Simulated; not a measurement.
# Al_Sr in SrO (Fm-3m), charge −1

One charge state (−1) of a substitutional impurity in SrO (Fm-3m), run in a cell of 54 host atoms with 1 Sr taken out and 1 Al put in.

Method: plane-wave PAW DFT, r2SCAN; relaxation and single points of a defect supercell at fixed charge in a uniform background.

## 1. The starting structure

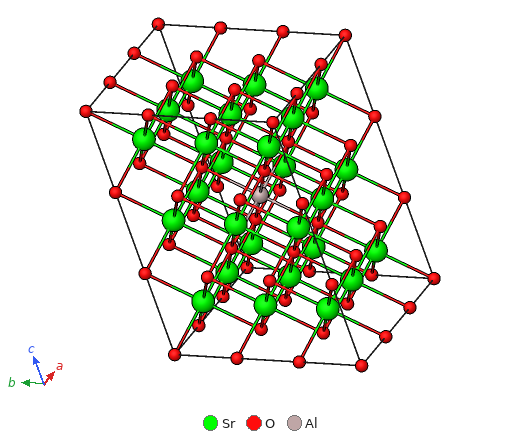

Start, viewed from a free direction; strontium green, oxygen red, aluminium light grey. Bonds to atoms that aren't drawn are left out. Some periodic images of atoms are drawn too.

The cell holds 54 atoms: 26 Sr, 27 O and 1 Al. Cell: a = 10.947 Å, b = 10.947 Å, c = 10.947 Å, α = 60.0°, β = 60.0°, γ = 60.0°. It derives from SrO (space group Fm-3m). Nearest the centre at fractional (0.500, 0.500, 0.500): Al27 at 0.00 Å, O30 at 2.58 Å, O36 at 2.58 Å, O52 at 2.58 Å, O48 at 2.58 Å, O46 at 2.58 Å, O34 at 2.58 Å, Sr11 at 3.65 Å. The cell carries charge −1.

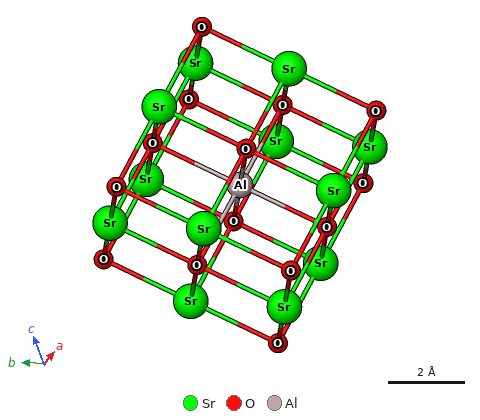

The atoms within 5 Å of the centre.

Coordinates:

```xyz
54
Lattice="0.0000 7.7404 7.7404 7.7404 0.0000 7.7404 7.7404 7.7404 0.0000" Properties=species:S:1:pos:R:3 pbc="T T T"
Sr    2.5801    2.5801    2.5801
O     0.0000    0.0000    0.0000
Sr    5.1603    5.1603    2.5801
O     2.5801    2.5801    0.0000
Sr    7.7404    7.7404    2.5801
O     5.1603    5.1603    0.0000
Sr    5.1603    2.5801    5.1603
O     2.5801    0.0000    2.5801
Sr    7.7404    5.1603    5.1603
O     5.1603    2.5801    2.5801
Sr   10.3205    7.7404    5.1603
O     7.7404    5.1603    2.5801
Sr    7.7404    2.5801    7.7404
O     5.1603    0.0000    5.1603
Sr   10.3205    5.1603    7.7404
O     7.7404    2.5801    5.1603
Sr   12.9007    7.7404    7.7404
O    10.3205    5.1603    5.1603
Sr    2.5801    5.1603    5.1603
O     0.0000    2.5801    2.5801
Sr    5.1603    7.7404    5.1603
O     2.5801    5.1603    2.5801
Sr    7.7404   10.3205    5.1603
O     5.1603    7.7404    2.5801
Sr    5.1603    5.1603    7.7404
O     2.5801    2.5801    5.1603
Al    7.7404    7.7404    7.7404
O     5.1603    5.1603    5.1603
Sr   10.3205   10.3205    7.7404
O     7.7404    7.7404    5.1603
Sr    7.7404    5.1603   10.3205
O     5.1603    2.5801    7.7404
Sr   10.3205    7.7404   10.3205
O     7.7404    5.1603    7.7404
Sr   12.9007   10.3205   10.3205
O    10.3205    7.7404    7.7404
Sr    2.5801    7.7404    7.7404
O     0.0000    5.1603    5.1603
Sr    5.1603   10.3205    7.7404
O     2.5801    7.7404    5.1603
Sr    7.7404   12.9007    7.7404
O     5.1603   10.3205    5.1603
Sr    5.1603    7.7404   10.3205
O     2.5801    5.1603    7.7404
Sr    7.7404   10.3205   10.3205
O     5.1603    7.7404    7.7404
Sr   10.3205   12.9007   10.3205
O     7.7404   10.3205    7.7404
Sr    7.7404    7.7404   12.9007
O     5.1603    5.1603   10.3205
Sr   10.3205   10.3205   12.9007
O     7.7404    7.7404   10.3205
Sr   12.9007   12.9007   12.9007
O    10.3205   10.3205   10.3205
```

Known beforehand: the electronic dielectric constant, 3.86, and the static one, 21.43, computed on the host (DFPT, PBEsol, on the r2SCAN cell), and a cell off the functional's own equilibrium shifts the ionic part.

The cell's shortest repeat is 10.9 Å.

## 2. Relaxation, r2SCAN

Random displacements of about 0.05 Å break the site symmetry at the start, so that the relaxation can reach a distorted minimum if there is one. Forces are taken at one point at (¼, ¼, ¼). The cell holds 1 electron more than the neutral one, with a uniform background that keeps it neutral on the whole.

The input, qm1.relax/input.yaml:

```yaml
crystal:
  lattice:
    - [0.0, 2.58013597, 2.58013597]
    - [2.58013597, 0.0, 2.58013597]
    - [2.58013597, 2.58013597, 0.0]
  atoms:
    - { symbol: Sr, position: [0.5, 0.5, 0.5] }
    - { symbol: O, position: [0.0, 0.0, 0.0] }
  supercell: [3, 3, 3]
  defects: [{ substitution: { at: 26, symbol: Al } }]
total_charge: -1
basis:
  ecutwfc: 500
  xc_grid: 2
hamiltonian:
  xc: r2scan
  pseudopotentials: { kind: paw, paw: { folder: soft_1 } }
kpoints:
  mp_grid: { grid: [1, 1, 1], shift: [0.25, 0.25, 0.25] }
scf:
  occupations: { method: fixed }
  max_iter: 60
output:
  forces: true
  charged_corrections: { epsilon: 3.86, static_epsilon: 21.43 }
relax:
  f_tol: 0.02
  max_steps: 80
  random_displacement: { amplitude: 0.05, seed: 6563 }
checkpoint:
  write: "../qm1.relax.run"
  compress: false
  write_wavefunctions: true
  write_every: 100000
```

The run is started by

```bash
$ dft run input.yaml --threads 4 --pin off --max-ram 15073MiB --backend cpu --events-out ev --progress --plain --runs-dir out
```

Numbers of over 12 decimals in the logs are rounded to 6 here.

What it wrote:

```text
[... repeated set-up lines and file paths are left out, and long positions are rounded to six places ...]
Engine: dft, aarch64-unknown-linux-gnu
Pseudopotentials: kind: paw
Pseudopotential: Sr, paw, valence charge 10, recommended cutoff 500 eV (meta_gga), soft_1/Sr.paw
Pseudopotential: O, paw, valence charge 6, recommended cutoff 500 eV (meta_gga), soft_1/O.paw
Pseudopotential: Al, paw, valence charge 3, recommended cutoff 500 eV (meta_gga), soft_1/Al.paw
Functional definition: r2SCAN
  parameter k0 = 0.174
  parameter k1 = 0.065
  parameter a1 = 4.9479
  exchange = r2scan_x(k0 = k0, k1 = k1, a1 = a1)
  correlation = r2scan_c
Crystal: 54 atoms, lattice volume = 927.516 Å³
Basis set: ecut = 500 eV, 23505 PW (Γ), exchange–correlation on 160×160×160 points (8 copies of the dense FFT grid, shifted against one another)
Bands: 267, of which v1, the nominal top of the filled ones, is band 213 counted from 1 (212 counted from 0)
Symmetry: 1 space group operations
k-points: 1
Non-local potential: Sr, projectors of the file, l = 0: 3, l = 1: 2, l = 2: 2
Non-local potential: O, projectors of the file, l = 0: 2, l = 1: 2, l = 2: 1
Non-local potential: Al, projectors of the file, l = 0: 2, l = 1: 2, l = 2: 1
PAW form: soft (Blöchl's): semilocal exchange-correlation on the pseudo side does not see the compensation charge
PAW frozen core: Sr, regenerated for the run's functional (the file was generated under x = pbe(κ = 0.804, μ = 0.219515), c = pbe(β = 0.066725))
PAW frozen core: O, regenerated for the run's functional (the file was generated under x = pbe(κ = 0.804, μ = 0.219515), c = pbe(β = 0.066725))
PAW frozen core: Al, regenerated for the run's functional (the file was generated under x = pbe(κ = 0.804, μ = 0.219515), c = pbe(β = 0.066725))
PAW one-centre angular grid: Sr, 302 points (default); XC on 160 Gauss nodes
PAW one-centre angular grid: O, 302 points (default); XC on 160 Gauss nodes
PAW one-centre angular grid: Al, 302 points (default); XC on 160 Gauss nodes
Initial density: superposition of atomic densities (chi_scale 0.1, normalization cell, long waves kept (reshape's long-wave potential 0.20 eV rms))
Initial wavefunctions: pseudopotential atomic-orbital guess
Functional: x = r2scan, c = r2scan; τ floored in thin density (d = 2e-4 eV/Å³)
SCF iter   1: F=—  HF=-108403.940446 eV  |F-HF|=—  |Δ(HF+E_count)|=         —  Δρ=8.03e-2  dr2=6.29e1  dr2_τ=2.06e0  ethr=3.10e-3  ⟨swp⟩=19.0  Hψ=2148  notcnv=0  defer=51
preconditioner: auto → Resta (q_TF=auto, 2.396 Å⁻¹)  ε∞=3.2  [insulator: Δε(μ)=0.028 eV  Ē_g=15.965 eV  n_scr=180 (ndim 8)  ℏωp=23.6 eV  f_vac=0.000  ε∞_Penn≈3.2]
SCF iter   2: F=—  HF=-108400.576802 eV  |F-HF|=—  |Δ(HF+E_count)|=    3.36e0  Δρ=3.52e-2  dr2=1.39e1  dr2_τ=1.99e0  ethr=3.10e-3  ⟨swp⟩=5.0  Hψ=832  notcnv=0  defer=51
SCF iter   3: F=—  HF=-108399.452510 eV  |F-HF|=—  |Δ(HF+E_count)|=    1.12e0  Δρ=1.59e-2  dr2=2.81e0  dr2_τ=1.13e-1  ethr=3.10e-3  ⟨swp⟩=2.0  Hψ=371  notcnv=0  defer=49
SCF iter   4: F=—  HF=-108400.373576 eV  |F-HF|=—  |Δ(HF+E_count)|=   9.21e-1  Δρ=4.68e-3  dr2=2.52e-1  dr2_τ=2.08e-2  ethr=6.59e-4  ⟨swp⟩=6.0  Hψ=523  notcnv=0  defer=51
SCF iter   5: F=—  HF=-108400.406911 eV  |F-HF|=—  |Δ(HF+E_count)|=   3.33e-2  Δρ=2.14e-3  dr2=6.02e-2  dr2_τ=3.55e-3  ethr=5.91e-5  ⟨swp⟩=6.0  Hψ=456  notcnv=0  defer=52
SCF iter   6: F=—  HF=-108400.405863 eV  |F-HF|=—  |Δ(HF+E_count)|=   1.05e-3  Δρ=1.73e-3  dr2=2.21e-2  dr2_τ=2.60e-3  ethr=1.41e-5  ⟨swp⟩=4.0  Hψ=390  notcnv=0  defer=52
SCF iter   7: F=—  HF=-108400.402212 eV  |F-HF|=—  |Δ(HF+E_count)|=   3.65e-3  Δρ=2.49e-4  dr2=4.20e-4  dr2_τ=3.50e-5  ethr=5.20e-6  ⟨swp⟩=2.0  Hψ=383  notcnv=0  defer=52
SCF iter   8: F=—  HF=-108400.404127 eV  |F-HF|=—  |Δ(HF+E_count)|=   1.92e-3  Δρ=2.09e-4  dr2=3.51e-4  dr2_τ=3.74e-5  ethr=9.86e-8  ⟨swp⟩=4.0  Hψ=456  notcnv=0  defer=52
SCF iter   9: F=—  HF=-108400.404059 eV  |F-HF|=—  |Δ(HF+E_count)|=   6.77e-5  Δρ=3.50e-5  dr2=1.00e-5  dr2_τ=1.12e-6  ethr=8.24e-8  ⟨swp⟩=3.0  Hψ=386  notcnv=0  defer=52
SCF iter  10: F=-108400.404059 eV  HF=-108400.404060 eV  |F-HF|=7.23e-7  |Δ(HF+E_count)|=   8.95e-7  Δρ=1.30e-5  dr2=2.05e-6  dr2_τ=1.98e-7  ethr=2.35e-9  ⟨swp⟩=7.0  Hψ=878  notcnv=0
SCF 1 converged in 10 iterations: F = -108400.404059 eV  dr2 = 2.05e-6
  greatest PAW one-centre occupation: 0.989 electrons in one spin orbital (limit 2), on the Sr atom at site 48 (counted from 0), in its partial waves of l = 0
relax step   1: F+E_penalty+E_count = -108400.40405930 eV  Δ(F+E_penalty+E_count) = +0.000e0 eV  max|allowed force component| = 8.693e-1 eV/Å  Δτ_max = 0.0000 Å  (10 SCF iters, dr2 threshold 1.00e-5 eV, accepted)
[... the SCF cycles and remarks between the steps are left out from here to the last step ...]
relax step   2: F+E_penalty+E_count = -108400.35850948 eV  Δ(F+E_penalty+E_count) = +4.555e-2 eV  max|allowed force component| = 1.187e0 eV/Å  Δτ_max = 0.1949 Å  (7 SCF iters, dr2 threshold 4.72e-5 eV, rejected (line search))
relax step   3: F+E_penalty+E_count = -108401.15124619 eV  Δ(F+E_penalty+E_count) = -7.472e-1 eV  max|allowed force component| = 3.307e-1 eV/Å  Δτ_max = 0.0946 Å  (10 SCF iters, accepted)
relax step   4: F+E_penalty+E_count = -108401.26616820 eV  Δ(F+E_penalty+E_count) = -1.149e-1 eV  max|allowed force component| = 2.376e-1 eV/Å  Δτ_max = 0.1000 Å  (7 SCF iters, dr2 threshold 6.84e-6 eV, accepted)
relax step   5: F+E_penalty+E_count = -108401.38078027 eV  Δ(F+E_penalty+E_count) = -1.146e-1 eV  max|allowed force component| = 4.381e-1 eV/Å  Δτ_max = 0.1464 Å  (7 SCF iters, dr2 threshold 8.17e-6 eV, accepted)
relax step   6: F+E_penalty+E_count = -108401.57190322 eV  Δ(F+E_penalty+E_count) = -1.911e-1 eV  max|allowed force component| = 7.966e-1 eV/Å  Δτ_max = 0.1968 Å  (6 SCF iters, dr2 threshold 9.91e-5 eV, accepted)
relax step   7: F+E_penalty+E_count = -108401.74401594 eV  Δ(F+E_penalty+E_count) = -1.721e-1 eV  max|allowed force component| = 7.351e-1 eV/Å  Δτ_max = 0.1906 Å  (6 SCF iters, dr2 threshold 1.00e-4 eV, accepted)
relax step   8: F+E_penalty+E_count = -108401.89405520 eV  Δ(F+E_penalty+E_count) = -1.500e-1 eV  max|allowed force component| = 4.736e-1 eV/Å  Δτ_max = 0.0942 Å  (6 SCF iters, dr2 threshold 1.00e-4 eV, accepted)
relax step   9: F+E_penalty+E_count = -108401.97862143 eV  Δ(F+E_penalty+E_count) = -8.457e-2 eV  max|allowed force component| = 3.288e-1 eV/Å  Δτ_max = 0.1429 Å  (6 SCF iters, dr2 threshold 9.31e-5 eV, accepted)
relax step  10: F+E_penalty+E_count = -108401.99475567 eV  Δ(F+E_penalty+E_count) = -1.613e-2 eV  max|allowed force component| = 3.219e-2 eV/Å  Δτ_max = 0.0447 Å  (5 SCF iters, dr2 threshold 4.49e-5 eV, accepted)
relax step  11: F+E_penalty+E_count = -108401.99475695 eV  Δ(F+E_penalty+E_count) = -1.283e-6 eV  max|allowed force component| = 3.240e-2 eV/Å  Δτ_max = 0.0000 Å  (4 SCF iters, accepted)
SCF iter   1: F=—  HF=-108401.993210 eV  |F-HF|=—  |Δ(HF+E_count)|=         —  Δρ=3.90e-4  dr2=1.07e-3  dr2_τ=1.02e-2  ethr=1.86e-6  ⟨swp⟩=5.0  Hψ=554  notcnv=0  defer=52
SCF iter   2: F=—  HF=-108401.993507 eV  |F-HF|=—  |Δ(HF+E_count)|=   2.96e-4  Δρ=1.74e-4  dr2=1.85e-4  dr2_τ=2.40e-5  ethr=2.51e-7  ⟨swp⟩=2.0  Hψ=476  notcnv=0  defer=52
SCF iter   3: F=—  HF=-108401.993507 eV  |F-HF|=—  |Δ(HF+E_count)|=   3.27e-7  Δρ=8.14e-5  dr2=5.23e-5  dr2_τ=6.48e-6  ethr=4.34e-8  ⟨swp⟩=2.0  Hψ=400  notcnv=0  defer=51
SCF iter   4: F=—  HF=-108401.995247 eV  |F-HF|=—  |Δ(HF+E_count)|=   1.74e-3  Δρ=2.13e-5  dr2=3.83e-6  dr2_τ=3.91e-7  ethr=1.23e-8  ⟨swp⟩=2.0  Hψ=306  notcnv=0  defer=51
SCF iter   5: F=—  HF=-108401.995250 eV  |F-HF|=—  |Δ(HF+E_count)|=   2.36e-6  Δρ=6.85e-6  dr2=3.83e-7  dr2_τ=4.88e-8  ethr=8.99e-10  ⟨swp⟩=2.0  Hψ=411  notcnv=0  defer=51
SCF iter   6: F=—  HF=-108401.995250 eV  |F-HF|=—  |Δ(HF+E_count)|=   6.37e-8  Δρ=4.15e-6  dr2=1.30e-7  dr2_τ=1.62e-8  ethr=2.35e-11  ⟨swp⟩=6.0  Hψ=990  notcnv=0
SCF iter   7: F=-108401.995250 eV  HF=-108401.995250 eV  |F-HF|=8.73e-10  |Δ(HF+E_count)|=   1.33e-8  Δρ=9.45e-7  dr2=5.18e-9  dr2_τ=6.40e-10  ethr=2.35e-11  ⟨swp⟩=5.0  Hψ=835  notcnv=0
SCF 12 converged in 7 iterations: F = -108401.995250 eV  dr2 = 5.18e-9
relax step  12: F+E_penalty+E_count = -108401.99524970 eV  Δ(F+E_penalty+E_count) = -4.927e-4 eV  max|allowed force component| = 7.214e-3 eV/Å  Δτ_max = 0.0088 Å  (7 SCF iters, accepted)
NSCF: frozen V_eff on 1 k-points
the band table was solved once a step of the walk had ended and its energy, with any forces and stress, was formed, with the checks that follow a solve (1420 applications of the Hamiltonian). They found nothing against the state; [...]
iter 1 solved again at ethr=1.25e-12 eV; its pass at ethr=3.10e-3 eV (dr2=5.31e-9 eV) is discarded
SCF iter   1: F=—  HF=-108401.995250 eV  |F-HF|=—  |Δ(HF+E_count)|=         —  Δρ=9.47e-7  dr2=5.19e-9  dr2_τ=6.41e-10  ethr=1.25e-12  ⟨swp⟩=2.0  Hψ=958  notcnv=0
SCF iter   2: F=-108401.995250 eV  HF=-108401.995250 eV  |F-HF|=6.84e-10  |Δ(HF+E_count)|=   1.19e-9  Δρ=5.08e-7  dr2=1.61e-9  dr2_τ=1.59e-10  ethr=1.22e-12  ⟨swp⟩=3.0  Hψ=566  notcnv=0
SCF 13 converged in 2 iterations: F = -108401.995250 eV  dr2 = 1.61e-9
NSCF: frozen V_eff on 1 k-points
the band table was solved once a step of the walk had ended and its energy, with any forces and stress, was formed, with the checks that follow a solve (952 applications of the Hamiltonian). They found nothing against the state; [...]
SCF converged after 2 iterations
Free energy (F): -108401.995250 eV
Harris-Foulkes:  -108401.995250 eV  (|F-HF|=6.84e-10)
Internal energy: -108401.995250 eV  (E = F + TS)
E sigma→0 (E₀):  -108401.995250 eV
Fermi energy:    10.194033 eV
--- Per-component energies (eV) ---
  E_band       = -1921.704019
  E_kinetic    = 10753.319653
  E_local      = -24023.612882  (includes V_loc(G=0)·N_el)
  E_nonlocal   = 7456.587498
  E_hartree    = 6564.127703
  E_xc         = -6305.021182
  E_vxc        = -7317.904287  (∫ρ·V_xc dr)
  E_paw        = -75424.211687  (= ΣΔE_a)
  E_vpaw       = -2338.445256  (= ΣTr[D̂ρ^β])
  E_aug_tail   = 0.007280  (compensation charges beyond the density's cutoff)
  E_vtau       = 420.088637  (kinetic-family band-sum trace: ∫τ·v_τ [+ j·A + Jᵃ·Aᵃ] dr)
  E_ewald      = -27418.472172
  E_core_change = -4.719460  (= ΣΔE_core)
  E_smearing   = -0.000000  (= −TS)
  E_closure    = 0.000000  (closes the sum)
  E_deformation_potential = -18.268287  (in the stress; not in F)
  Σ components = -108401.995250   (vs F -108401.995250, Δ=0.00e0)
--- Forces (eV/Å), atoms counted from 1 ---
  atom   1  Sr     0.00037606     0.00050790     0.00010514
  atom   2  O     -0.00105031     0.00003102     0.00196204
  [... 6 atoms left out ...]
  atom   9  Sr    -0.00000499    -0.00230257    -0.00064581
  [... 1 atom left out ...]
  atom  11  Sr     0.00243675     0.00018578     0.00149446
  [... 3 atoms left out ...]
  atom  15  Sr     0.00091680     0.00092141     0.00039147
  [... 11 atoms left out ...]
  atom  27  Al    -0.00489907     0.00131699     0.00488186
  [... 2 atoms left out ...]
  atom  30  O     -0.00357304     0.00087863    -0.00021812
  [... 3 atoms left out ...]
  atom  34  O     -0.00158130     0.00352080     0.00033692
  [... 1 atom left out ...]
  atom  36  O      0.00106686     0.00031179     0.00151313
  [... 9 atoms left out ...]
  atom  46  O      0.00479049     0.00105271    -0.00504359
  [... 1 atom left out ...]
  atom  48  O     -0.00118069    -0.00185627    -0.00011068
  [... 3 atoms left out ...]
  atom  52  O      0.00291255    -0.00022336    -0.00710651
  [... 2 atoms left out ...]
  max |Σ_I F_I| component: 5.56e-3 eV/Å
--- Charged-cell corrections in eV (Makov–Payne, q = -1.000 e, ε = 21.430) ---
  F (periodic)     = -108401.995250  (uncorrected; the corrections below are reported, never added to it)
  E_corr1          = +0.099502  (monopole, q²α_M/2εL)
  F Makov-Payne    = -108401.895748  (F + E_corr1; no measured alignment; for a localised charge, not one spread in a band: unchecked)
  no potential alignment in this run, which stands beside a crystal: run the host's input off dft write-host-input, and read the two finished runs by dft place-levels (neither reads a slab, a wire or a sheet, whose cell leaves a vacuum)
--- Band table (eV) ---
  k-point 0: bands = ["-26.2573", "-26.2310", "-26.1541", "-26.1289", [... 259 left out ...] "15.2946", "15.3574", "15.4083", "15.5315"]
--- Relaxed structure (12 steps of the walk, 11 accepted, 0 SCFs on fresh bases) ---
  F+E_penalty+E_count = -108401.99524970 eV   max|allowed force component| = 7.214e-3 eV/Å
  atoms:
    - { symbol: Sr, position: [0.169187, 0.166348, 0.163628] }
    - { symbol: O, position: [-0.016632, 0.000433, 0.016627] }
    [... 6 atoms left out ...]
    - { symbol: Sr, position: [0.179984, 0.497887, 0.499512] }
    [... 1 atom left out ...]
    - { symbol: Sr, position: [0.185681, 0.500463, 0.814262] }
    [... 3 atoms left out ...]
    - { symbol: Sr, position: [0.179945, 0.823512, 0.499493] }
    [... 11 atoms left out ...]
    - { symbol: Al, position: [0.549052, 0.500542, 0.450754] }
    [... 2 atoms left out ...]
    - { symbol: O, position: [0.310775, 0.307791, 0.689363] }
    [... 3 atoms left out ...]
    - { symbol: O, position: [0.323628, 0.684086, 0.309318] }
    [... 1 atom left out ...]
    - { symbol: O, position: [0.310636, 0.693136, 0.689099] }
    [... 9 atoms left out ...]
    - { symbol: O, position: [0.655872, 0.364347, 0.344134] }
    [... 1 atom left out ...]
    - { symbol: O, position: [0.690649, 0.316840, 0.676409] }
    [... 3 atoms left out ...]
    - { symbol: O, position: [0.655704, 0.636709, 0.344026] }
    [... 2 atoms left out ...]
```

It took 4.3 min on 4 threads of Arm Neoverse V1, shared host; peak memory 2.2 GiB; 16 min of CPU time.

Step by step:

```tsv
step	energy less that of the first step (eV)	largest force component (eV/Å)
1	0.0000	0.8693
2	0.0455	1.1871
3	-0.7472	0.3307
4	-0.8621	0.2376
5	-0.9767	0.4381
6	-1.1678	0.7966
7	-1.3400	0.7351
8	-1.4900	0.4736
9	-1.5746	0.3288
10	-1.5907	0.0322
11	-1.5907	0.0324
12	-1.5912	0.0072
```

Relaxation step 2 was tried and not accepted.

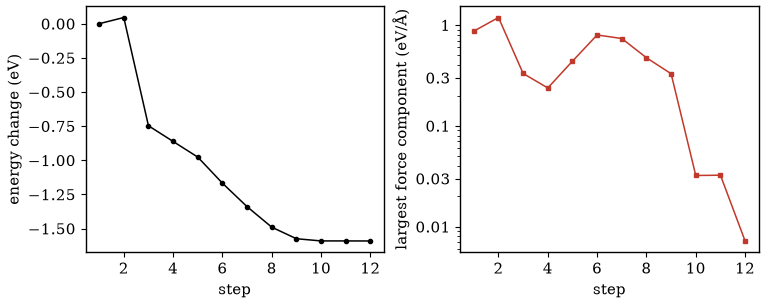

Energy and largest force along the relaxation.

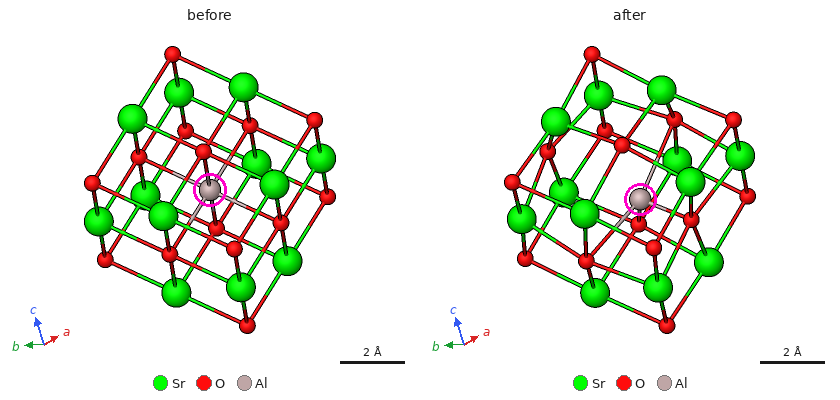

Before and after: the atoms that start within 5 Å of the centre. Al27, which moves most, is ringed if it is among them.

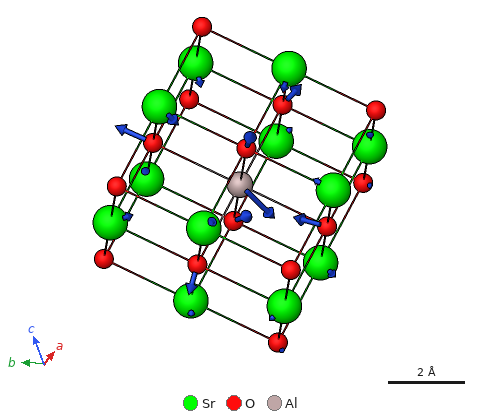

Displacements in the relaxation from the typed sites near the centre, exaggerated, the mean shift taken out; the longest in the cell stands for 0.53 Å.

The atoms that moved most (Å, from the sites as typed, ahead of the random displacement, the mean shift of all atoms taken out):

```tsv
atom	dx	dy	dz	length
Al27	-0.377	-0.001	0.377	0.533
O30	-0.022	0.001	-0.379	0.380
O36	0.378	-0.002	0.023	0.379
O46	0.323	0.000	0.150	0.356
O52	-0.149	-0.002	-0.323	0.356
O48	-0.052	0.261	0.051	0.272
O34	-0.051	-0.261	0.053	0.271
Sr11	-0.144	0.000	0.144	0.204
```

The largest force component ends at 0.0072 eV/Å, within the tolerance of 0.02 eV/Å. The energy fell by 1.59 eV, counted from the randomly displaced start.

Neighbours of Al27 at the end:

```tsv
atom	distance (Å)
O46	1.893
O52	1.893
O34	2.877
O48	2.880
Sr43	3.240
O36	3.354
O30	3.355
Sr25	3.440
Sr31	3.441
Sr45	3.442
Sr39	3.442
```

(Part 1 of 2 ends here.)

[Logs are printed without paths, hosts, clocks, repeated set-up lines and the standing remarks that a program may print on its own settings, such as how far it seeks lower states.]

[Hosts, paths, dates, database ids (printed as entryN), source tags and the programs' standing remarks are cut or masked in the printed files.]

[A defect's name tells the site on which it was built; relaxed atoms can leave that site.]

[For some hosts the program warned that the k-mesh of the response run may be too coarse for force constants and the static dielectric constant; such warnings are not shown here.]
